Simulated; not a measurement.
# H2Se (singlet): correlated methods under varied settings at distance Se1–H3 = 2.305 Å

What do other methods and options give for H2Se (singlet) at this geometry, and how long do they take?

Program: an electronic-structure code, Gaussian basis. Level of theory: the settings change from run to run. These are calculated values, not measurements.

17 further runs of the same task are left out: 16 that didn't finish, 1 set aside as unsound or not needed. Runs told in other sessions of the task aren't counted.

## Step 1: The system

The geometry derives from a PBE0/def2-TZVP stationary point (not a proven minimum). One bond is set to the value named and the two fragments are kept rigid. No spin-orbit coupling is included. The filled d shell of Se may be among the frozen orbitals whatever the setting's name suggests.

3 atoms, charge 0, spin multiplicity 1.

Atoms are counted from 1 here; the program's logs count them from 0.

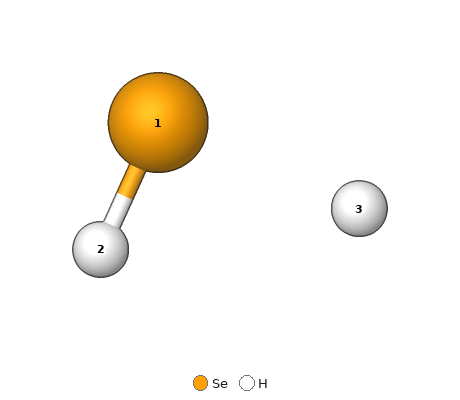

The structure; selenium orange, hydrogen white; atoms are numbered from 1 in the order of the file.

## Step 2: CISD/x2c-TZVPPall

The input, in.yaml:

```yaml
crystal:
  periodic: [false, false, false]
  atoms:
    - {symbol: Se, position_ang: [0.000000, -0.032856, -0.007453]}
    - {symbol: H, position_ang: [0.000000, 0.993642, -1.055243]}
    - {symbol: H, position_ang: [0.000000, 1.580201, 1.639081]}
basis:
  gaussian: {orbitals: x2c-TZVPPall}
correlation: {active_space: {ras: {orbitals: [9, 0, 58], electrons: 18, max_holes: 2, max_particles: 2}, fixed_orbitals: true}}
accuracy: high
```

Command:

```sh
dft run in.yaml --threads 1 --pin off --events-out ev --progress --plain --max-ram 2393MiB
```

Output:

```text
Functional definition: HF
  name "HF"
  cite "Fock, Z. Phys. 61, 126 (1930) doi:10.1007/BF01340294"
  parent pbe
  exchange = exact_x
  correlation = 0
1061 factors; integrals over basis functions are off by at most 4.2e-9 eV
mean field evaluation 1: about -66099.5449 eV, gradient 1.1e1 eV
mean field evaluation 2: about -66099.5926 eV, gradient 1.1e1 eV
mean field evaluation 4: about -66100.4332 eV, gradient 2.0e0 eV
mean field evaluation 8: about -66100.4548 eV, gradient 1.2e-1 eV
mean field evaluation 16: about -66100.4549 eV, gradient 1.5e-7 eV
mean field -66100.45494075 eV, -2429.1469145751 hartree, gradient 1.2e-8 eV, S^2 0.000000; 0 other end points of the search recorded, 0 dependent functions left out
reference -66100.45494075 eV, -2429.1469145751 hartree; 18, 18 occupied and 58, 58 virtual orbitals, 1061 factors
state -66108.44464277 eV, -2429.4405307085 hartree
Total energy: -66108.44464277 eV, -2429.4405307085 hartree
Relativity: scalar
```

Run time: 11 s. Hardware: 1 thread of Arm Neoverse V1, shared host; peak memory 0.29 GiB.

From the report: 198,133 determinants.

## Step 3: MRCISD+Q(2,9)/6-31G

The input, in.yaml:

```yaml
crystal:
  periodic: [false, false, false]
  atoms:
    - {symbol: Se, position_ang: [0.000000, -0.032856, -0.007453]}
    - {symbol: H, position_ang: [0.000000, 0.993642, -1.055243]}
    - {symbol: H, position_ang: [0.000000, 1.580201, 1.639081]}
basis:
  gaussian: {orbitals: 6-31G}
correlation: {method: fic_mrcisd_q, electrons: outside_noble_gas, active_space: {window: {electrons: 2, orbitals: 9}}}
scf: {lower_state_search: light}
```

The command is unchanged.

Output, shortened:

```text
Functional definition: HF
  name "HF"
  cite "Fock, Z. Phys. 61, 126 (1930) doi:10.1007/BF01340294"
  parent pbe
[...]
318 factors; integrals over basis functions are off by at most 7.1e-4 eV
[...]
mean field -65321.61920870 eV, -2400.5252293360 hartree, gradient 1.4e-6 eV, S^2 0.000000; 0 other end points of the search recorded, 0 dependent functions left out; unrestricted orbitals would lower it
reference -65321.61920870 eV, -2400.5252293360 hartree; 18, 18 occupied and 15, 15 virtual orbitals, 318 factors
state -65323.10366912 eV, -2400.5797822502 hartree
contracted CI cycle   1: correlation 0.00000000 eV, 0.0000000000 hartree, residual 9.19e0 eV
contracted CI cycle   2: correlation -1.15396373 eV, -0.0424073850 hartree, residual 4.23e0 eV
contracted CI cycle   3: correlation -1.35111481 eV, -0.0496525534 hartree, residual 2.01e0 eV
contracted CI cycle   4: correlation -1.39758070 eV, -0.0513601434 hartree, residual 9.17e-1 eV
contracted CI cycle   5: correlation -1.40746896 eV, -0.0517235301 hartree, residual 4.28e-1 eV
contracted CI cycle   6: correlation -1.40978629 eV, -0.0518086905 hartree, residual 2.22e-1 eV
contracted CI cycle   7: correlation -1.41029362 eV, -0.0518273345 hartree, residual 1.00e-1 eV
contracted CI cycle   8: correlation -1.41039741 eV, -0.0518311490 hartree, residual 4.90e-2 eV
contracted CI cycle   9: correlation -1.41042437 eV, -0.0518321396 hartree, residual 2.50e-2 eV
contracted CI cycle  10: correlation -1.41043009 eV, -0.0518323498 hartree, residual 1.10e-2 eV
contracted CI cycle  11: correlation -1.41043137 eV, -0.0518323969 hartree, residual 5.24e-3 eV
contracted CI cycle  12: correlation -1.41043165 eV, -0.0518324069 hartree, residual 2.51e-3 eV
contracted CI cycle  13: correlation -1.41043171 eV, -0.0518324094 hartree, residual 1.28e-3 eV
state -65323.10366912 eV, -2400.5797822502 hartree; corrected -65324.56317071 eV, -2400.6334179442 hartree
WARN: 5 active orbitals are nearly empty or full. The corrections depend on them more than the energy does, and are more stable in an active space without them
Total energy: -65324.56317071 eV, -2400.6334179442 hartree
```

Wall time 12 s (1 thread of Arm Neoverse V1, shared host); peak memory 0.31 GiB.

From the report: 65 determinants; active occupations 1.76, 0.24, 0.00, 0.00, 0.00, 0.00, 0.00, 0.00, 0.00. The report marks this result as in doubt.

## Step 4: CCSDT(Q) on RHF/cc-pVDZ

The input, in.yaml:

```yaml
crystal:
  periodic: [false, false, false]
  atoms:
    - {symbol: Se, position_ang: [0.000000, -0.032856, -0.007453]}
    - {symbol: H, position_ang: [0.000000, 0.993642, -1.055243]}
    - {symbol: H, position_ang: [0.000000, 1.580201, 1.639081]}
basis:
  gaussian: {orbitals: cc-pVDZ, point_charges: [{charge: -0.50, position_ang: [4.988, -0.635, -0.713]}]}
magnetization: {spin_polarized: false}
correlation: {method: ccsdt_q, electrons: outside_noble_gas}
scf: {omitted_lower_state_checks: [cluster_reference]}
```

The command is unchanged.

Output, shortened:

```text
Functional definition: HF
  name "HF"
  cite "Fock, Z. Phys. 61, 126 (1930) doi:10.1007/BF01340294"
  parent pbe
[...]
704 factors; integrals over basis functions are off by at most 1.4e-7 eV
[...]
mean field -65330.72746936 eV, -2400.8599517413 hartree, gradient 7.5e-6 eV, S^2 0.000000; 0 other end points of the search recorded, 0 dependent functions left out; unrestricted orbitals would lower it
14 core orbitals not correlated: weight in the atoms' cores, before any rotation towards them, 1.000 or more for the frozen orbitals, at most 0.000 for the correlated occupied ones
reference -65330.72746936 eV, -2400.8599517413 hartree; 4, 4 occupied and 19, 19 virtual orbitals, 704 factors
second order -3.76794244 eV of doubles, -0.00000000 eV of singles
cycle   1  -4.31245395 eV  change   -5.4e-1 eV  update   9.1e-2
[...]
cycle  17  -4.87345395 eV  change   -4.3e-7 eV  update   2.1e-7
perturbative correction -0.01003583 eV, -0.0003688101 hartree
Total energy: -65335.61095914 eV, -2401.0394166808 hartree
Checks for a lower state left out: cluster_reference
```

Run time: 1.3 s. Hardware: 1 thread of Arm Neoverse V1, shared host.

From the report: correlation -4.8835 eV; T1 0.019; largest double amplitude 0.32.

## Step 5: BCCD on RHF/def2-TZVP

The input, in.yaml:

```yaml
crystal:
  periodic: [false, false, false]
  atoms:
    - {symbol: Se, position_ang: [0.000000, -0.032856, -0.007453]}
    - {symbol: H, position_ang: [0.000000, 0.993642, -1.055243]}
    - {symbol: H, position_ang: [0.000000, 1.580201, 1.639081]}
basis:
  gaussian: {orbitals: def2-TZVP}
magnetization: {spin_polarized: false}
correlation: {method: bccd, electrons: valence}
accuracy: high
output: {forces: true}
```

The command is unchanged.

Output, shortened:

```text
Functional definition: HF
  name "HF"
  cite "Fock, Z. Phys. 61, 126 (1930) doi:10.1007/BF01340294"
  parent pbe
[...]
824 factors; integrals over basis functions are off by at most 4.5e-9 eV
[...]
mean field -65331.63947743 eV, -2400.8934674198 hartree, gradient 2.9e-8 eV, S^2 0.000000; 1 other end points of the search recorded, 0 dependent functions left out; unrestricted orbitals would lower it
9 core orbitals not correlated: weight in the atoms' cores, before any rotation towards them, 1.000 or more for the frozen orbitals, at most 0.000 for the correlated occupied ones
reference -65331.63947743 eV, -2400.8934674198 hartree; 9, 9 occupied and 42, 42 virtual orbitals, 824 factors
second order -7.84683666 eV of doubles, -0.00000000 eV of singles
cycle   1  -8.10557160 eV  change   -2.6e-1 eV  update   9.2e-2
[...]
cycle  26  -8.53707705 eV  change   -1.9e-9 eV  update  4.8e-10
[...]
Total energy: -65340.17655448 eV, -2401.2071992146 hartree
Atom 0 at     0.000000    -0.032856    -0.007453 Å, force     0.000000     1.812321     1.975871 eV/Å
Atom 1 at     0.000000     0.993642    -1.055243 Å, force     0.000000     0.084950     0.043877 eV/Å
Atom 2 at     0.000000     1.580201     1.639081 Å, force    -0.000000    -1.897271    -2.019748 eV/Å
Dipole moment:     0.000000     0.118759    -0.062887 e Å
```

Wall time 9 s (1 thread of Arm Neoverse V1, shared host); peak memory 0.25 GiB.

From the report: correlation -8.5371 eV; largest double amplitude 0.27.

## Step 6: CCSDT/6-31G

in.yaml, as its differences from that of step 5:

```diff
@@ -7,6 +7,6 @@
 basis:
-  gaussian: {orbitals: def2-TZVP}
+  gaussian: {orbitals: 6-31G}
 magnetization: {spin_polarized: false}
-correlation: {method: bccd, electrons: valence}
-accuracy: high
+hamiltonian: {xc: {name: B3LYP}, pseudopotentials: {relativity: scalar}}
+correlation: {method: ccsdt, electrons: valence}
 output: {forces: true}
```

The command is unchanged.

Output, shortened:

```text
Functional definition: B3LYP
  name "B3LYP"
  cite "Stephens, Devlin, Chabalowski & Frisch, J. Phys. Chem. 98, 11623 (1994) doi:10.1021/j100096a001"
  cite "Becke, Phys. Rev. A 38, 3098 (1988) doi:10.1103/PhysRevA.38.3098"
  cite "Lee, Yang & Parr, Phys. Rev. B 37, 785 (1988) doi:10.1103/PhysRevB.37.785"
  cite "Vosko, Wilk & Nusair, Can. J. Phys. 58, 1200 (1980) doi:10.1139/p80-159"
[...]
515 factors; integrals over basis functions are off by at most 9.4e-8 eV
[...]
mean field -65976.16842366 eV, -2424.5794693162 hartree, gradient 3.6e-6 eV, S^2 0.000000; 0 other end points of the search recorded, 0 dependent functions left out; unrestricted orbitals would lower it
unrestricted determinant -65928.73760743 eV, -2422.8364189696 hartree, S^2 0.7143
9 core orbitals not correlated: weight in the atoms' cores, before any rotation towards them, 0.999 or more for the frozen orbitals, at most 0.000 for the correlated occupied ones
reference -65927.67505153 eV, -2422.7973707606 hartree; 9, 9 occupied and 15, 15 virtual orbitals, 515 factors
second order -6.02323849 eV of doubles, -0.17594042 eV of singles
cycle   1  -6.22319300 eV  change   -1.0e-1 eV  update   9.0e-2
[...]
cycle  14  -6.73314609 eV  change   -2.2e-7 eV  update   3.1e-7
WARN: these amplitudes may be one of several solutions (largest doubles amplitude 0.34, level shift 0.50 eV)
[...]
Total energy: -65934.40819762 eV, -2423.0448093156 hartree
Relativity: scalar
Atom 0 at     0.000000    -0.032856    -0.007453 Å, force    -0.000000     0.872226     2.026275 eV/Å
Atom 1 at     0.000000     0.993642    -1.055243 Å, force     0.000000     0.577058    -0.473212 eV/Å
Atom 2 at     0.000000     1.580201     1.639081 Å, force     0.000000    -1.449284    -1.553063 eV/Å
Dipole moment:    -0.000000     0.138196    -0.118666 e Å
```

Wall time 7.5 s (1 thread of Arm Neoverse V1, shared host).

From the report: correlation -6.7331 eV; T1 0.008; largest double amplitude 0.34. The orbitals are Kohn-Sham ones, so correlation energy and T1 don't compare with those on Hartree-Fock orbitals. The report flags that the cluster equations may have other roots.

## Step 7: The runs in one table

Where basis and cores are those of an earlier FCI/6-31G run (-65324.5612 eV), and the records show the same count of frozen orbitals and kind of state, the miss against it is given; a blank cell means that this couldn't be shown. † marks a result that the program doubts.

```csv
level,correlated,functions,energy (eV),from FCI (meV),time
CISD/x2c-TZVPPall,valence,76,-66108.4446,,11 s
"MRCISD+Q(2,9)/6-31G †",outside noble gas,33,-65324.5632,-2.0,12 s
CCSDT(Q) on RHF/cc-pVDZ (beside a point charge),outside noble gas,37,-65335.6110,,1.3 s
BCCD on RHF/def2-TZVP,valence,60,-65340.1766,,9 s
"CCSDT/6-31G (on B3LYP orbitals, relativity set) †",valence,33,-65934.4082,,7.5 s
```

## Step 8: Summary of results

| quantity | value |
| --- | --- |
| runs | 5 |
| quickest | CCSDT(Q) on RHF/cc-pVDZ (beside a point charge), 1.3 s |
| slowest | MRCISD+Q(2,9)/6-31G †, 12 s |

**Reading.** Total energies in different bases, with other cores or another treatment of relativity can't be set against each other. «valence» and «outside noble gas» are the program's key words; the logs give how many orbitals each freezes, and for Ga to Kr the 3d shell needn't follow the word's plain sense. MRCISD+Q(2,9)/6-31G † took 10 times as long as CCSDT(Q) on RHF/cc-pVDZ (beside a point charge); the jobs differ in more than the method.
